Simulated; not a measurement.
# Cost against accuracy in the optics of MgVBr2O (model structure)

How far do the settings move the optical read-outs of MgVBr2O (model structure)? The cell was made here by substitution or stacking, whether or not such a phase is known.

Calculated with an electronic-structure code; DFT, PBE+U, plane-wave PAW, default files, scalar-relativistic, independent-particle optical response without local fields.

### Step 1. Set-up

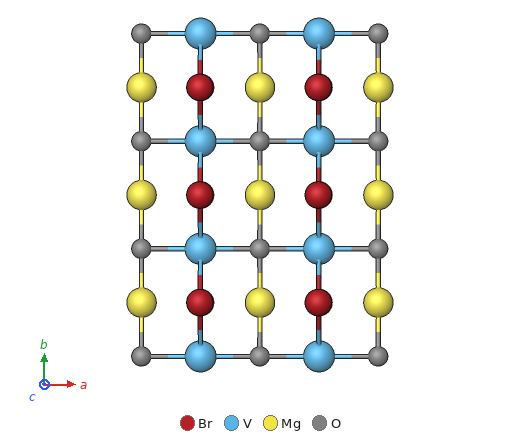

Start, viewed from above; bromine red, vanadium blue, magnesium yellow, oxygen grey. 2×3×1 cells are drawn. Some periodic images of atoms are drawn too.

The cell holds 5 atoms: 2 Br, 1 V, 1 Mg and 1 O. Cell: a = 4.566 Å, b = 4.149 Å, c = 30.755 Å, α = 90.0°, β = 90.0°, γ = 90.0°. All Cl replaced by Br in a single layer of MgVCl2O. Vacuum lies along c. The height across the vacuum is the one that the program set for its solve, not the one typed.

### Step 2. Relaxation

The structure was built or cut out here, so it is relaxed before any spectrum is computed.

This step: DFT, PBE+U, plane-wave PAW, default files, scalar-relativistic, relaxation.

input.yaml reads:

```yaml
crystal:
  lattice:
    - [4.5661768, 0.0, 0.0]
    - [0.0, 4.14852457, 0.0]
    - [0.0, 0.0, 19.28850829]
  atoms:
    - { symbol: Br, position: [0.49498188, 0.5, 0.59014234] }
    - { symbol: Br, position: [0.49992749, 0.5, 0.40985766] }
    - { symbol: V, position: [0.50041859, 0.0, 0.5016682], spin: 2.0 }
    - { symbol: Mg, position: [0.00203253, 0.5, 0.49444965] }
    - { symbol: O, position: [0.0, 0.0, 0.49800552] }
  periodic: [true, true, false]
magnetization:
  spin_polarized: true
kpoints:
  mp_grid: { grid: [6, 7, 1] }
scf:
  occupations: { method: fermi_dirac, width: 0.05 }
hamiltonian:
  xc: pbe
  pseudopotentials: { kind: paw }
  hubbard: [{ species: V, l: d, u_eff: 3.25 }]
output:
  forces: true
  stress: true
relax:
  f_tol: 0.02
  max_steps: 50
  cell: {}
```

Started as:

```
> dft run input.yaml --threads 4 --pin off --max-ram 8192MiB --backend cpu --events-out ev --progress --plain --runs-dir out
```

Numbers of over 12 decimals in the logs are rounded to 6 here.

Output:

```text
[...]
cell:  # Å, volume = 530.4762 Å³
    - [4.344134, 0.0, 0]
    - [0.0, 3.970536, 0.0]
    - [0, 0.0, 30.754845]
  atoms:
    - { symbol: Br, position: [0.499467, 0.5, 0.372118] }
    - { symbol: Br, position: [0.499479, 0.5, 0.253582] }
    - { symbol: V, position: [0.499472, 0.0, 0.312853] }
    - { symbol: Mg, position: [-0.000528882, 0.5, 0.312842] }
    - { symbol: O, position: [-0.000527442, 0.0, 0.312844] }
[key lines of the parts left out:]
SCF converged after 8 iterations
Magnetization: 3.0000 μB (23.0000 up, 20.0000 down)
Free energy (F): -10973.286514 eV
Fermi energy:    -3.803578 eV
P = ½ c Tr σ = -0.0012 N/m
```

It took 2 min on 4 threads of Arm Neoverse V2, shared host; peak memory 1.3 GiB; 7.8 min of CPU time.

With the open boundary the program solves in a cell lengthened to 30.8 Å along the normal; volumes below are of that cell.

Relaxation path:

```
step  energy less that of the first step (eV)  largest force component (eV/Å)  volume (Å³)
   1                                   0.0000                          0.2654       582.59
   2                                  -0.1668                          0.3427       552.67
   3                                  -0.2288                          0.1121       529.34
   4                                  -0.2312                          0.0438       530.63
   5                                  -0.2323                          0.0157       530.91
  6*                                  -0.2275                          0.0157       530.91
   7                                  -0.2277                          0.0003       530.48
  8*                                  -0.2276                          0.0003       530.48
  8*                                  -0.2276                          0.0003       530.48
```

Relaxation steps marked * repeat the geometry before them on a plane-wave basis chosen anew for their cell, so energy and pressure can jump there.

The run keeps the 2 symmetry operations that it works with, so distortions that break them were not tested.

```
cell as run  before  after  change
      a (Å)   4.566  4.344  -4.9 %
      b (Å)   4.149  3.971  -4.3 %
```

The atoms that moved most (Å, along periodic axes as changes of fractional coordinates times the final cell, across vacuum about the mean position):

```
atom      dx     dy      dz  length
 Br2  -0.002  0.000  -0.107   0.107
 Mg4  -0.011  0.000   0.084   0.085
 Br1   0.019  0.000   0.061   0.064
  V3  -0.004  0.000  -0.055   0.055
  O5  -0.002  0.000   0.016   0.016
```

The relaxation ends with a largest force component of 3.1e-4 eV/Å.

### Step 3. Spectrum

With the density converged, the vertical transitions are summed over the zone.

This step: DFT, PBE+U, plane-wave PAW, default files, scalar-relativistic, independent-particle optical response without local fields.

input.yaml, the sections that differ from step 2:

```yaml
crystal:
  lattice:
    - [4.3441339616, 0.0, 0.0]
    - [0.0, 3.970536091, 0.0]
    - [0.0, 0.0, 30.7548450895]
  atoms:
    - { symbol: Br, position: [0.4994665242, 0.5, 0.3721179732] }
    - { symbol: Br, position: [0.499478603, 0.5, 0.2535816185] }
    - { symbol: V, position: [0.4994716868, 0.0, 0.3128529236], spin: 2.0 }
    - { symbol: Mg, position: [-0.0005288824, 0.5, 0.3128417094] }
    - { symbol: O, position: [-0.0005274416, 0.0, 0.3128444882] }
  periodic: [true, true, false]
scf:
  occupations: { method: gaussian, width: 0.02 }
output:
  optics:
    e_range: [0, 12]
    de: 0.05
    sigma: 0.1
    nscf_kmesh: { grid: [10, 10, 1] }
    bands: { spectra_wanted_up_to: 12 }
# magnetization, kpoints, hamiltonian: as in step 2
# relax: removed
```

Output:

```text
[...]
Crystal: 5 atoms, lattice volume = 530.476 Å³
Basis set: ecut = 420 eV, 10381 PW (Γ)
Bands: 28, of which v1, the nominal top of the filled ones, is band 22 counted from 1 (21 counted from 0)
[...]
k-points: 16 of 42
[...]
SCF 1 converged in 16 iterations: F = -10973.287477 eV  dr2 = 1.76e-12
[...]
SCF converged after 16 iterations
Magnetization: 3.0000 μB (23.0000 up, 20.0000 down)
[...]
Free energy (F): -10973.287477 eV
[...]
Fermi energy:    -3.788990 eV
[...]
(head of the table of spectra)
# eps_inf(xx yy zz) = 1.583673 1.609816 1.577672
# eps_inf_bands = all
# eps_inf_summed_bands(xx yy zz) = 1.563744 1.590711 1.557357
# eps_inf_completed(xx yy zz) = 1.583673 1.609816 1.577672
# k_sum = mesh_cells
# eps2_relative_error = 0.0008
# eps_inf_relative_error = 0.0046
# f_sum_n_eff(xx yy zz) = 23.139171 23.265322 22.665812 of n_electrons = 43.000000
# f_sum_n_eff_momentum_only(xx yy zz) = 20.374532 20.536340 19.914245
# n_bands = 87
# n_bands_set_by = photon_energy
# valid_up_to_ev = 17.702181
# evaluated_top_ev = 94.750000
# all_electron_strengths = true
# band_completion = completed
# lanczos_steps = 8
# wanted_up_to_ev = 12.000000
# change_inside_cells = 0.0003 (estimated)
```

The job ended after 3.5 min (4 threads; peak memory 3.4 GiB; 12 min of CPU time).

Numbers from this step:

| Property | Result |
| --- | --- |
| magnetization | 3.000 μB |
| absolute magnetization | 3.144 μB |
| site moments | -0.01011, -0.01011, 2.254, 0.002114, 0.03323 μB |
| static polarisability along x | 1.428 Å |
| onset (0.5 % absorbance, or the direct gap if higher) | 4.241 eV |
| strongest absorbance peak | 10.33 eV |
| peak absorbance | 15.26 % |
| least direct gap on the mesh | 2.517 eV |
| bands summed | 87 |
| spectra valid up to | 17.70 eV |
| program's estimate of the k-sum error in Im epsilon | 0.08 % |
| electrons in the f-sum | 23.14 |

The absorbance of the free sheet has structure finer than the step of the table below, so its rows give means over 0.5 eV, whole bins alone (the curve runs from 0 to 12 eV). Peaks (eV: height): E ∥ x 6.20: 11.7, 7.90: 15.0, 9.10: 11.6, 10.35: 15.2; E ∥ y 5.65: 9.87, 6.95: 14.8, 7.95: 14.9, 8.85: 10.6, 9.70: 12.3, 11.05: 12.6.

Table of absorbance of the free sheet by photon energy; means over each step:

```
photon energy (eV)  E ∥ x (%)  E ∥ y (%)
               2.0          0          0
               2.5     0.0107    0.00915
               3.0    0.00585     0.0571
               3.5     8.7e-4     0.0893
               4.0      0.127      0.379
               4.5      0.706       1.69
               5.0       2.83       1.81
               5.5       4.38       6.13
               6.0       8.75       7.33
               6.5       8.90       8.25
               7.0       6.67       12.5
               7.5       8.47       9.86
               8.0       12.9       12.6
               8.5       11.3       9.47
               9.0       9.84       9.73
               9.5       10.3       10.8
              10.0       11.4       9.92
              10.5       14.3       11.2
              11.0       10.1       11.8
              11.5       9.89       11.3
```

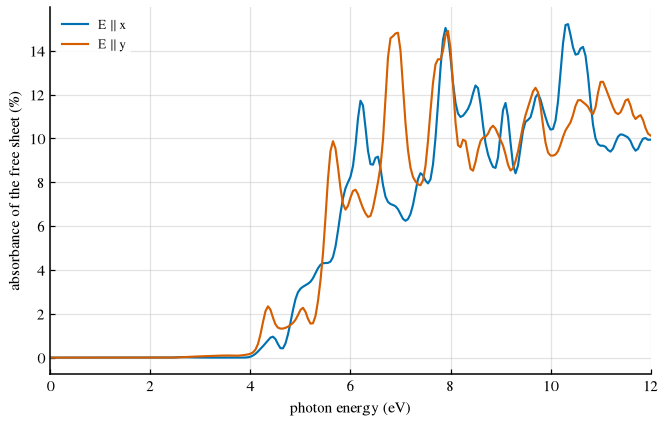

Absorbance of the free sheet, plotted against photon energy.

### Step 4. Coarser mesh, 4×4×1

The spectrum is a sum over the zone, so the mesh is the first thing to converge.

input.yaml, as its differences from that of step 3:

```diff
@@ -27,3 +27,3 @@
     sigma: 0.1
-    nscf_kmesh: { grid: [10, 10, 1] }
+    nscf_kmesh: { grid: [4, 4, 1] }
     bands: { spectra_wanted_up_to: 12 }
```

Output:

```text
[...]
Crystal: 5 atoms, lattice volume = 530.476 Å³
Basis set: ecut = 420 eV, 10381 PW (Γ)
Bands: 28, of which v1, the nominal top of the filled ones, is band 22 counted from 1 (21 counted from 0)
[...]
k-points: 16 of 42
[...]
SCF 1 converged in 16 iterations: F = -10973.287477 eV  dr2 = 1.76e-12
[...]
SCF converged after 16 iterations
Magnetization: 3.0000 μB (23.0000 up, 20.0000 down)
[...]
Free energy (F): -10973.287477 eV
[...]
Fermi energy:    -3.788990 eV
[...]
(head of the table of spectra)
# eps_inf(xx yy zz) = 1.583758 1.610064 1.577796
# eps_inf_bands = all
# eps_inf_summed_bands(xx yy zz) = 1.563870 1.590859 1.557434
# eps_inf_completed(xx yy zz) = 1.583758 1.610064 1.577796
# k_sum = mesh_cells
# eps2_relative_error = 0.0012
# eps_inf_relative_error = 0.0052
# f_sum_n_eff(xx yy zz) = 23.148186 23.275260 22.673359 of n_electrons = 43.000000
# f_sum_n_eff_momentum_only(xx yy zz) = 20.381687 20.530209 19.922808
# n_bands = 87
# n_bands_set_by = photon_energy
# valid_up_to_ev = 17.691525
# evaluated_top_ev = 94.900000
# all_electron_strengths = true
# band_completion = completed
# lanczos_steps = 8
# wanted_up_to_ev = 12.000000
# change_inside_cells = 0.0012 (estimated)
```

It took 68 s on 4 threads; peak memory 1.9 GiB; 4.3 min of CPU time.

Read-outs, printed or worked out from the files:

```
static polarisability along x                       : 1.429 Å
peak absorbance                                     : 15.28 %
least direct gap on the mesh                        : 2.515 eV
spectra valid up to                                 : 17.69 eV
program's estimate of the k-sum error in Im epsilon : 0.12 %
electrons in the f-sum                              : 23.15
```

The absorbance of the free sheet, E ∥ x has structure finer than the step of the table below, so its rows give means over 0.5 eV, whole bins alone (the curve runs from 0 to 12 eV). Peaks (eV: height): base run 6.20: 11.7, 7.90: 15.0, 9.10: 11.6, 10.35: 15.2; coarser mesh, 4×4×1 6.20: 11.7, 7.90: 15.1, 9.10: 11.6, 10.35: 15.2.

The runs together, line E ∥ x. The absorbance of the free sheet, E ∥ x by photon energy; means over each step:

```
photon energy (eV)  base run (%)  coarser mesh, 4×4×1 (%)
               2.0             0                        0
               2.5        0.0107                   0.0107
               3.0       0.00585                  0.00590
               3.5        8.7e-4                   8.9e-4
               4.0         0.127                    0.127
               4.5         0.706                    0.706
               5.0          2.83                     2.83
               5.5          4.38                     4.39
               6.0          8.75                     8.76
               6.5          8.90                     8.90
               7.0          6.67                     6.67
               7.5          8.47                     8.47
               8.0          12.9                     12.9
               8.5          11.3                     11.3
               9.0          9.84                     9.84
               9.5          10.3                     10.3
              10.0          11.4                     11.4
              10.5          14.3                     14.3
              11.0          10.1                     10.1
              11.5          9.89                     9.88
```

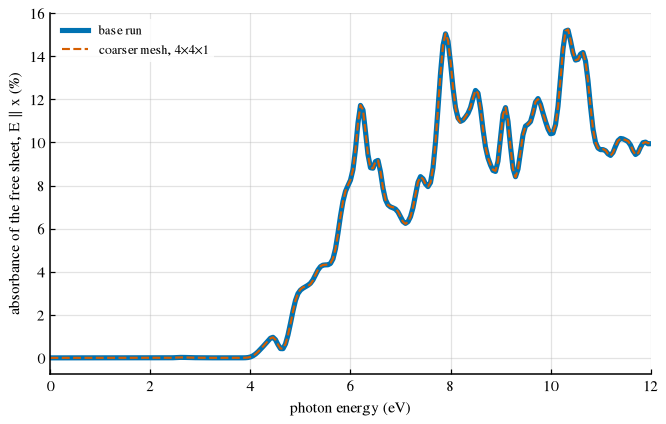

Absorbance of the free sheet, E ∥ x against photon energy.

The static polarisability stays at 1.43 Å, the least direct gap hardly moves (2.517 to 2.515 eV), the onset stays at 4.24 eV and the strongest peak stays at 10.3 eV, in 33 % of the base run's time.

### Step 5. Line width, 0.03 eV

Only the lines' width or shape changes, not the transitions.

input.yaml, as its differences from that of step 4:

```diff
@@ -26,4 +26,4 @@
     de: 0.05
-    sigma: 0.1
-    nscf_kmesh: { grid: [4, 4, 1] }
+    sigma: 0.03
+    nscf_kmesh: { grid: [10, 10, 1] }
     bands: { spectra_wanted_up_to: 12 }
```

Output:

```text
[...]
Crystal: 5 atoms, lattice volume = 530.476 Å³
Basis set: ecut = 420 eV, 10381 PW (Γ)
Bands: 28, of which v1, the nominal top of the filled ones, is band 22 counted from 1 (21 counted from 0)
[...]
k-points: 16 of 42
[...]
SCF 1 converged in 16 iterations: F = -10973.287477 eV  dr2 = 1.76e-12
[...]
SCF converged after 16 iterations
Magnetization: 3.0000 μB (23.0000 up, 20.0000 down)
[...]
Free energy (F): -10973.287477 eV
[...]
Fermi energy:    -3.788990 eV
[...]
(head of the table of spectra)
# eps_inf(xx yy zz) = 1.583683 1.609763 1.577676
# eps_inf_bands = all
# eps_inf_summed_bands(xx yy zz) = 1.563052 1.589914 1.556587
# eps_inf_completed(xx yy zz) = 1.583683 1.609763 1.577676
# k_sum = mesh_cells
# eps2_relative_error = 0.0023
# eps_inf_relative_error = 0.0043
# f_sum_n_eff(xx yy zz) = 23.010312 23.110827 22.523055 of n_electrons = 43.000000
# f_sum_n_eff_momentum_only(xx yy zz) = 20.252684 20.410172 19.791912
# n_bands = 85
# n_bands_set_by = photon_energy
# valid_up_to_ev = 17.483429
# evaluated_top_ev = 94.150000
# all_electron_strengths = true
# band_completion = completed
# lanczos_steps = 9
# wanted_up_to_ev = 12.000000
# change_inside_cells = 0.0004 (estimated)
```

Elapsed: 3.4 min, on 4 threads; peak memory 3.4 GiB; 12 min of CPU time.

This step gave:

* onset (0.5 % absorbance, or the direct gap if higher): 4.242 eV
* strongest absorbance peak: 10.31 eV
* peak absorbance: 16.89 %
* least direct gap on the mesh: 2.517 eV
* bands summed: 85
* spectra valid up to: 17.48 eV
* program's estimate of the k-sum error in Im epsilon: 0.23 %
* electrons in the f-sum: 23.01

The absorbance of the free sheet, E ∥ x has structure finer than the step of the table below, so its rows give means over 0.5 eV, whole bins alone (the curve runs from 0 to 12 eV). Peaks (eV: height): base run 6.20: 11.7, 7.90: 15.0, 9.10: 11.6, 10.35: 15.2; line width, 0.03 eV 6.20: 14.0, 6.55: 11.2, 7.90: 16.1, 8.50: 13.6, 9.10: 13.1, 9.75: 12.9, 10.30: 16.8.

The runs together, line E ∥ x. Absorbance of the free sheet, E ∥ x against photon energy; means over each step:

```
photon energy (eV)  base run (%)  line width, 0.03 eV (%)
               2.0             0                        0
               2.5        0.0107                   0.0111
               3.0       0.00585                  0.00546
               3.5        8.7e-4                   8.2e-4
               4.0         0.127                    0.117
               4.5         0.706                    0.670
               5.0          2.83                     2.86
               5.5          4.38                     4.32
               6.0          8.75                     8.93
               6.5          8.90                     8.77
               7.0          6.67                     6.61
               7.5          8.47                     8.36
               8.0          12.9                     13.0
               8.5          11.3                     11.3
               9.0          9.84                     9.87
               9.5          10.3                     10.3
              10.0          11.4                     11.2
              10.5          14.3                     14.5
              11.0          10.1                     9.94
              11.5          9.89                     9.88
```

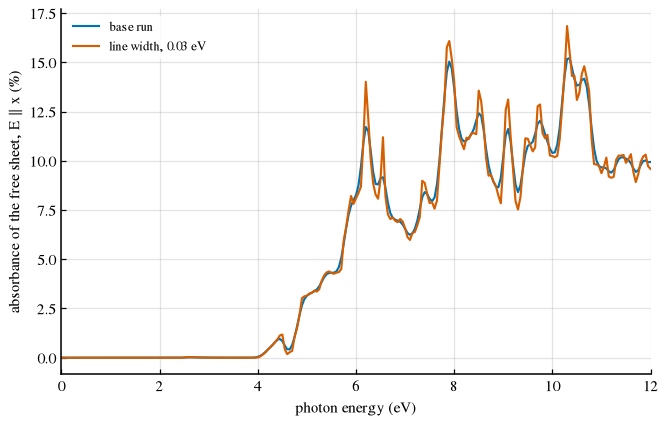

Absorbance of the free sheet, E ∥ x against photon energy.

The static polarisability stays at 1.43 Å, the least direct gap stays at 2.52 eV, the onset stays at 4.24 eV and the strongest peak stays at 10.3 eV, at about the same cost.

(Part 1 of 2 ends here.)

[Logs are printed without paths, hosts, clocks, repeated set-up lines and the standing remarks that a program may print on its own settings, such as how far it seeks lower states.]

[Hosts, paths, dates, database ids (printed as entryN), source tags and the programs' standing remarks are cut or masked in the printed files.]
